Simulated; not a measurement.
# Run report: Si₂H₃BrClF, single-point calculation

- system: Si₂H₃BrClF, multiplicity 3
- method: UKS PBE0/def2-SVP

Some settings of this run were made unusual or wrong on purpose. The geometry comes from this level: PBE0-D4/def2-TZVP. Figures and captions count atoms from 1; the log counts them from 0 in places.

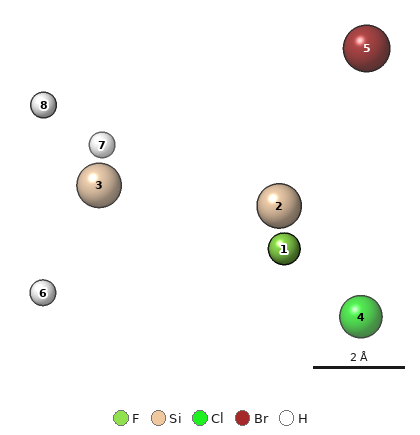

**Figure 1.** The structure as given in the input (ball-and-stick view, seen at a tilt; atoms are numbered from 1 in the order of the input). Sticks are drawn by distance; a stretched bond gets none, so the picture shows separate pieces.

The input:
```yaml
crystal:
  periodic: [false, false, false]
  atoms:
    - {symbol: F, position_ang: [0.706330, 0.419123, -4.037219]}
    - {symbol: Si, position_ang: [-0.773000, 0.832962, -1.596074]}
    - {symbol: Si, position_ang: [1.069551, -1.129325, 1.667529]}
    - {symbol: Cl, position_ang: [-4.193844, -0.450619, -2.174399]}
    - {symbol: Br, position_ang: [-0.944050, 4.782379, -0.973328]}
    - {symbol: H, position_ang: [1.164523, -3.775184, 1.172125]}
    - {symbol: H, position_ang: [-0.417245, -0.640363, 3.857430]}
    - {symbol: H, position_ang: [3.554814, -0.142378, 1.982705]}
basis:
  gaussian: {orbitals: def2-SVP}
magnetization: {spin_polarized: true, initial_magnetization: 2}
hamiltonian: {xc: {name: PBE0}}
output: {forces: true}
```

Machine: 4 threads of Intel Xeon, 15 GiB of memory available, shared host.

Run as:
```bash
dft run in.yaml --threads 4 --pin off --events-out ev --progress --plain --max-ram 10444MiB
```

What the program printed:
```
Functional definition: PBE0
  name "PBE0"
  cite "Adamo & Barone, J. Chem. Phys. 110, 6158 (1999) doi:10.1063/1.478522"
  cite "Perdew, Burke & Ernzerhof, Phys. Rev. Lett. 77, 3865 (1996) doi:10.1103/PhysRevLett.77.3865"
  parent pbe
  parameter a = 0.25
  parameter kappa = 0.804
  parameter beta = 0.06672455060314922
  exchange = (1 - a)*pbe_x(kappa = kappa, mu = beta*pi^2/3) + a*exact_x
  correlation = pbe_c(beta = beta)
1095 factors; integrals over basis functions are off by at most 4.3e-4 eV
mean field evaluation 1: about -101012.1167 eV, gradient 4.2e1 eV
mean field evaluation 2: about -100333.4202 eV, gradient 1.9e2 eV
mean field evaluation 4: about -100806.0221 eV, gradient 1.4e2 eV
mean field evaluation 8: about -101029.0735 eV, gradient 2.5e0 eV
mean field evaluation 16: about -101030.8301 eV, gradient 9.3e-1 eV
mean field evaluation 32: about -101030.9639 eV, gradient 1.5e-1 eV
mean field evaluation 64: about -101027.8332 eV, gradient 1.4e1 eV
mean field evaluation 96: about -101030.7519 eV, gradient 8.3e-1 eV
mean field evaluation 128: about -101025.2764 eV, gradient 1.5e1 eV
mean field evaluation 160: about -101030.9619 eV, gradient 2.2e-1 eV
mean field evaluation 192: about -101024.6616 eV, gradient 1.2e1 eV
mean field evaluation 224: about -101030.8724 eV, gradient 1.0e0 eV
mean field evaluation 256: about -101030.9557 eV, gradient 1.6e-1 eV
mean field -101030.96425987 eV, -3712.8194553030 hartree, gradient 8.2e-6 eV, S^2 3.932412; 12 other end points of the search recorded, 0 dependent functions left out
the calculation of the forces begins
reference -101030.96430797 eV, -3712.8194570709 hartree; 47, 45 occupied and 68, 70 virtual orbitals, 1095 factors
Total energy: -101030.96430797 eV, -3712.8194570709 hartree
Atom 0 at     0.706330     0.419123    -4.037219 Å, force    -0.940661     0.293525     1.564339 eV/Å
Atom 1 at    -0.773000     0.832962    -1.596074 Å, force     0.218094    -0.336732    -1.562584 eV/Å
Atom 2 at     1.069551    -1.129325     1.667529 Å, force     0.453214    -0.441332     0.884602 eV/Å
Atom 3 at    -4.193844    -0.450619    -2.174399 Å, force     0.754423     0.312643     0.131159 eV/Å
Atom 4 at    -0.944050     4.782379    -0.973328 Å, force     0.013310    -0.350865    -0.056434 eV/Å
Atom 5 at     1.164523    -3.775184     1.172125 Å, force    -0.061096     1.123256     0.169117 eV/Å
Atom 6 at    -0.417245    -0.640363     3.857430 Å, force     0.644174    -0.196961    -0.976703 eV/Å
Atom 7 at     3.554814    -0.142378     1.982705 Å, force    -1.081457    -0.403534    -0.153497 eV/Å
Dipole moment:     0.214790     0.258324     0.781130 e Å
```

What the run reported:

```csv
quantity,value
outcome,converged
total energy,−101030.9643 eV
⟨S²⟩,3.932
SCF solution under orbital rotations,stable
largest force (length of the vector),1.849 eV/Å
dipole moment,4.08 D
wall time,33 s (CPU time 2.1 min)
peak memory,0.61 GiB
```

What went wrong:

The input was spoiled on purpose: the coordinates are scaled as if typed in the wrong unit. The run converged all the same; its numbers are those of the faulty input and shouldn't be used. ⟨S²⟩ is 3.93 against 2.00 for a pure state: the solution is spin-contaminated.
